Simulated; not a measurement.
```
Mn S
1.0
     3.87287    0.00000    0.00000
    -1.93643    3.35400    0.00000
     0.00000    0.00000    6.21305
Mn S
2 2
Direct
  0.66667 0.33333 0.49884
  0.33333 0.66667 0.99884
  0.33333 0.66667 0.62615
  0.66667 0.33333 0.12615
```

Space group P6₃mc; a structure from a database of computed crystals, not necessarily the ambient phase; computed pressure about −2 GPa in this cell; the SCF solution may not be the lowest one; the program warned that another magnetic order may lie lower; spin-polarised.

All numbers below come from Kohn-Sham DFT of a periodic cell, LDA, built-in PAW.

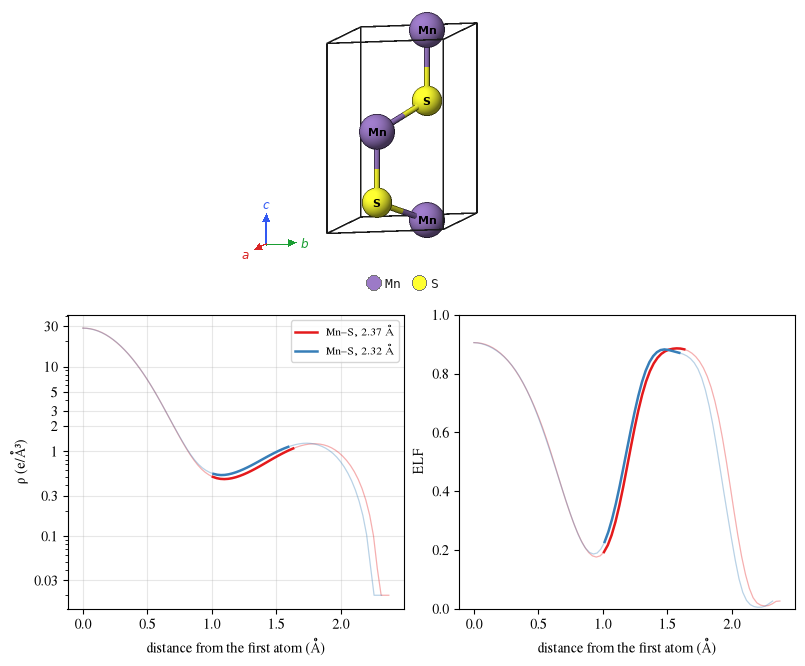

MnS. Valence pseudo-density and ELF along straight lines between neighbouring atoms. Thin, pale parts lie inside the atomic spheres. The structure is drawn too.

Core electrons are frozen (PAW), and the valence fields are smoothed inside the atomic spheres.

What can be read from the curves?

Answer. Mn–S (2.37 Å): ρ at the midpoint is about 0.49 e/Å³; the ELF peaks at about 0.90 in the valence shell of S, 0.8 Å from its nucleus, and is about 0.50 at the midpoint.
Mn–S (2.32 Å): ρ is about 0.55 e/Å³ halfway; the ELF peaks at about 0.90 in the valence shell of S, 0.8 Å from its nucleus, and is about 0.50 at the midpoint.

A run of the LDA single point behind this (4 atoms in its input) took 12 s of wall time on one thread of Intel Xeon at 2.3 GHz, with a peak memory of 0.4 GiB. Command: `dft run input.yaml --threads 1 --pin off --max-ram 3584MiB --backend cpu --events-out ev --progress --plain --runs-dir out`. The host was shared with other jobs. The program was a development build.
